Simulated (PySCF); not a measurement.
# Run report: AlGeH₄F, energy and gradient calculation

AlGeH₄F, computed with B3LYP/6-31G*, RKS (PySCF 2.14.0).

The geometry comes from this level: PBE0-D4/def2-TZVP. Figures and captions count atoms from 1; the log counts them from 0 in places.

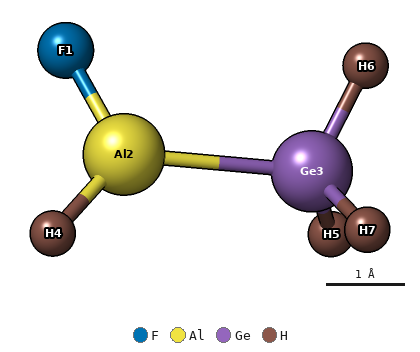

Figure 1. The structure as given in the input (ball-and-stick view, seen at a tilt; atoms are numbered from 1 in the order of the input). Sticks mark near contacts.

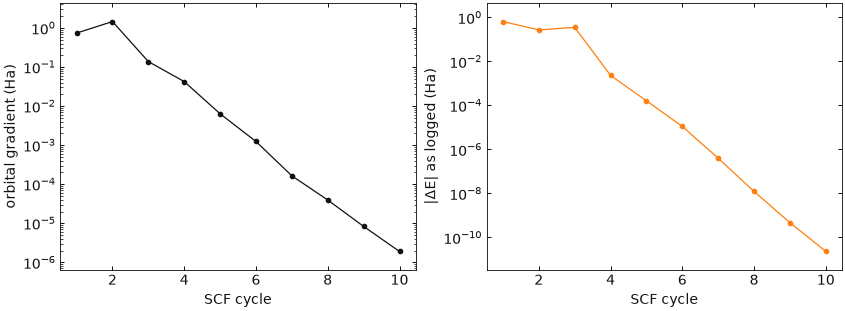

Figure 2. Convergence of the self-consistent field: orbital gradient and size of the energy change against the SCF cycle. The residual falls almost steadily, with no more than small rises.

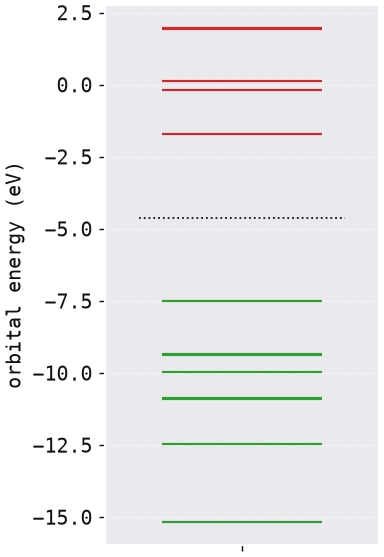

Figure 3. Orbital energies near the frontier; the dotted line parts filled from empty levels, and levels within 0.02 eV of each other stand side by side. Highest filled −7.52 eV, lowest empty −1.71 eV, 5.81 eV apart.

The input and output of the run follow.

## The input (job.py)
```python
import pyscf.grad
from pyscf import gto, dft

system = gto.M(
    atom=[
    ('F', (-2.002000, -1.487800, 0.716500)),
    ('Al', (-0.491500, -1.327100, 0.066600)),
    ('Ge', (0.428200, 0.960300, -0.065100)),
    ('H', (0.204000, -2.659900, -0.422600)),
    ('H', (0.095700, 1.599200, -1.428000)),
    ('H', (-0.136400, 1.887000, 1.024800)),
    ('H', (1.963300, 0.960200, 0.062300)),
],
    max_memory=1860,
    charge=0,
    spin=0,
    verbose=4,
    basis='6-31g*',
)

mf = dft.RKS(system, xc='b3lyp')
mf.conv_tol = 1e-10
mf.grids.level = 5
mf.kernel()
if not mf.converged:
    mf = mf.newton().run(mf.mo_coeff, mf.mo_occ)

e_tot = mf.e_tot
print('E(%s) = %.9f' % ('B3LYP', e_tot))
grad = mf.Gradients().kernel()
dip = mf.dip_moment()
pop, q = mf.mulliken_pop()
```

Run as:
```bash
OMP_NUM_THREADS=1 python job.py
```

## Output
```
PySCF version 2.14.0

[INPUT] num. atoms = 7
[INPUT] num. electrons = 58
[INPUT] charge = 0
[INPUT] spin (= nelec alpha-beta = 2S) = 0
[INPUT] symmetry False subgroup None
[INPUT] Mole.unit = angstrom
[INPUT] Symbol           X                Y                Z      unit          X                Y                Z       unit  Magmom
[INPUT]  1 F     -2.002000000000  -1.487800000000   0.716500000000 AA   -3.783231701379  -2.811534528128   1.353988768251 Bohr   0.0
[INPUT]  2 Al    -0.491500000000  -1.327100000000   0.066600000000 AA   -0.928800390224  -2.507855539910   0.125855759896 Bohr   0.0
[INPUT]  3 Ge     0.428200000000   0.960300000000  -0.065100000000 AA    0.809180726539   1.814703997420  -0.123021170709 Bohr   0.0
[INPUT]  4 H      0.204000000000  -2.659900000000  -0.422600000000 AA    0.385504129411  -5.026482518731  -0.798598260241 Bohr   0.0
[INPUT]  5 H      0.095700000000   1.599200000000  -1.428000000000 AA    0.180846790121   3.022050018404  -2.698528905879 Bohr   0.0
[INPUT]  6 H     -0.136400000000   1.887000000000   1.024800000000 AA   -0.257758643391   3.565913197054   1.936591332454 Bohr   0.0
[INPUT]  7 H      1.963300000000   0.960200000000   0.062300000000 AA    3.710099300359   1.814515024807   0.117729937560 Bohr   0.0

nuclear repulsion = 223.950285976973
number of shells = 34
number of NR pGTOs = 189
number of NR cGTOs = 72
basis = 6-31g*
ecp = {}

******** <class 'pyscf.dft.rks.RKS'> ********
method = RKS
initial guess = minao
damping factor = 0
level_shift factor = 0
DIIS = <class 'pyscf.scf.diis.CDIIS'>
diis_start_cycle = 1
diis_space = 8
diis_damp = 0
SCF conv_tol = 1e-10
SCF conv_tol_grad = None
SCF max_cycles = 50
direct_scf = True
direct_scf_tol = 1e-13
XC library pyscf.dft.libxc version 7.0.0
    S. Lehtola, C. Steigemann, M. J.T. Oliveira, and M. A.L. Marques.,  SoftwareX 7, 1–5 (2018)
XC functionals = b3lyp
    P. J. Stephens, F. J. Devlin, C. F. Chabalowski, and M. J. Frisch.,  J. Phys. Chem. 98, 11623 (1994)
radial grids:
    Treutler-Ahlrichs [JCP 102, 346 (1995); DOI:10.1063/1.469408] (M4) radial grids

becke partition: Becke, JCP 88, 2547 (1988); DOI:10.1063/1.454033
pruning grids: <function nwchem_prune>
grids dens level: 5
symmetrized grids: False
atomic radii adjust function: <function treutler_atomic_radii_adjust>
small_rho_cutoff = 0
Set gradient conv threshold to 1e-05
Initial guess from minao.
tot grids = 225824
init E= -2420.76851009685
  HOMO = -0.280145597074216  LUMO = -0.0817468964095247  gap/eV = 5.39870
cycle= 1 E= -2421.41841944223  delta_E= -0.65  |g|= 0.74  |ddm|= 2.21
  HOMO = -0.213503251112663  LUMO = -0.0608348191109593  gap/eV = 4.15432
cycle= 2 E= -2421.14791449615  delta_E= 0.271  |g|= 1.46  |ddm|= 1.77
  HOMO = -0.274735274103621  LUMO = -0.066671420451291  gap/eV = 5.66171
cycle= 3 E= -2421.50170588163  delta_E= -0.354  |g|= 0.138  |ddm|= 1.33
  HOMO = -0.274698440841572  LUMO = -0.0628832334808926  gap/eV = 5.76379
cycle= 4 E= -2421.50402139989  delta_E= -0.00232  |g|= 0.0424  |ddm|= 0.115
  HOMO = -0.277025450410659  LUMO = -0.0628725349223864  gap/eV = 5.82740
cycle= 5 E= -2421.50418327294  delta_E= -0.000162  |g|= 0.00636  |ddm|= 0.0291
  HOMO = -0.276363637129041  LUMO = -0.0630735374735401  gap/eV = 5.80392
cycle= 6 E= -2421.50419441412  delta_E= -1.11e-05  |g|= 0.00124  |ddm|= 0.0106
  HOMO = -0.276272153848561  LUMO = -0.0629439231099544  gap/eV = 5.80496
cycle= 7 E= -2421.50419481324  delta_E= -3.99e-07  |g|= 0.000164  |ddm|= 0.00172
  HOMO = -0.276311956662577  LUMO = -0.0629784167342873  gap/eV = 5.80510
cycle= 8 E= -2421.50419482556  delta_E= -1.23e-08  |g|= 3.94e-05  |ddm|= 0.000332
  HOMO = -0.276308960036022  LUMO = -0.0629754575879726  gap/eV = 5.80510
cycle= 9 E= -2421.50419482603  delta_E= -4.7e-10  |g|= 8.3e-06  |ddm|= 6.06e-05
  HOMO = -0.276309540121436  LUMO = -0.0629757699590634  gap/eV = 5.80511
cycle= 10 E= -2421.50419482605  delta_E= -2.32e-11  |g|= 1.9e-06  |ddm|= 1.35e-05
  HOMO = -0.276309341968795  LUMO = -0.0629756594802657  gap/eV = 5.80511
Extra cycle  E= -2421.50419482605  delta_E= 1.36e-12  |g|= 2.59e-06  |ddm|= 5.73e-06
converged SCF energy = -2421.50419482605
E(B3LYP) = -2421.504194826

******** <class 'pyscf.grad.rks.Gradients'> for <class 'pyscf.dft.rks.RKS'> ********
unit = Eh/Bohr
grid_response = False
--------------- RKS gradients ---------------
         x                y                z
0 F     0.0061980608     0.0020102381    -0.0024912429
1 Al    -0.0039284644    -0.0017379880     0.0014857431
2 Ge     0.0003197657     0.0031161429     0.0001392481
3 H    -0.0006650968     0.0016133791     0.0004787242
4 H     0.0003882693    -0.0019219037     0.0025594041
5 H     0.0008090558    -0.0023713041    -0.0019948814
6 H    -0.0031253363    -0.0007170902    -0.0001926319
----------------------------------------------
Dipole moment(X, Y, Z, Debye):  1.01057, -0.00923, -0.41816
 ** Mulliken pop  **
pop of  0 F 1s            1.99723
pop of  0 F 2s            0.92150
pop of  0 F 3s            1.04508
pop of  0 F 2px           1.08106
pop of  0 F 2py           1.13101
pop of  0 F 2pz           1.09788
pop of  0 F 3px           0.67852
pop of  0 F 3py           0.74437
pop of  0 F 3pz           0.73638
pop of  0 F 3dxy          0.00201
pop of  0 F 3dyz          0.00040
pop of  0 F 3dz^2         0.00123
pop of  0 F 3dxz          0.00273
pop of  0 F 3dx2-y2       0.00254
pop of  1 Al 1s           1.99972
pop of  1 Al 2s           1.99639
pop of  1 Al 3s           0.83393
pop of  1 Al 4s           0.18688
pop of  1 Al 2px          1.98900
pop of  1 Al 2py          1.98901
pop of  1 Al 2pz          1.98614
pop of  1 Al 3px          0.27816
pop of  1 Al 3py          0.57904
pop of  1 Al 3pz          0.14652
pop of  1 Al 4px          0.02401
pop of  1 Al 4py          0.09145
pop of  1 Al 4pz          0.04139
pop of  1 Al 3dxy         0.06704
pop of  1 Al 3dyz         0.01780
pop of  1 Al 3dz^2        0.01780
pop of  1 Al 3dxz         0.02860
pop of  1 Al 3dx2-y2      0.04260
pop of  2 Ge 1s           1.99997
pop of  2 Ge 2s           1.99955
pop of  2 Ge 3s           1.99905
pop of  2 Ge 4s           1.32196
pop of  2 Ge 5s           0.06709
pop of  2 Ge 2px          1.99975
pop of  2 Ge 2py          1.99973
pop of  2 Ge 2pz          1.99975
pop of  2 Ge 3px          1.99634
pop of  2 Ge 3py          1.99630
pop of  2 Ge 3pz          1.99635
pop of  2 Ge 4px          0.76675
pop of  2 Ge 4py          0.81531
pop of  2 Ge 4pz          0.76028
pop of  2 Ge 5px          0.13120
pop of  2 Ge 5py          0.16951
pop of  2 Ge 5pz          0.13406
pop of  2 Ge 3dxy         1.36773
pop of  2 Ge 3dyz         1.36816
pop of  2 Ge 3dz^2        1.36865
pop of  2 Ge 3dxz         1.36784
pop of  2 Ge 3dx2-y2      1.36876
pop of  2 Ge 4dxy         0.58734
pop of  2 Ge 4dyz         0.58675
pop of  2 Ge 4dz^2        0.58681
pop of  2 Ge 4dxz         0.58764
pop of  2 Ge 4dx2-y2      0.58647
pop of  2 Ge 5dxy         0.05438
pop of  2 Ge 5dyz         0.07300
pop of  2 Ge 5dz^2        0.07378
pop of  2 Ge 5dxz         0.05745
pop of  2 Ge 5dx2-y2      0.07493
pop of  3 H 1s            0.49041
pop of  3 H 2s            0.60619
pop of  4 H 1s            0.48290
pop of  4 H 2s            0.47899
pop of  5 H 1s            0.48341
pop of  5 H 2s            0.47210
pop of  6 H 1s            0.48344
pop of  6 H 2s            0.48249
 ** Mulliken atomic charges  **
charge of    0F =     -0.44194
charge of    1Al =      0.68453
charge of    2Ge =     -0.26265
charge of    3H =     -0.09661
charge of    4H =      0.03811
charge of    5H =      0.04449
charge of    6H =      0.03407
```

## Summary

- outcome: converged
- total energy: −2421.504195 hartree
- basis functions: 72
- largest force: 0.359 eV/Å
- HOMO: −7.52 eV
- LUMO: −1.71 eV
- dipole moment: 1.09 D
- hardware: 1 thread of Intel Xeon @ 2.50GHz (Skylake/Cascade Lake), 189 GiB of memory available, shared host
- wall time: 66 s
- peak memory: 0.71 GiB
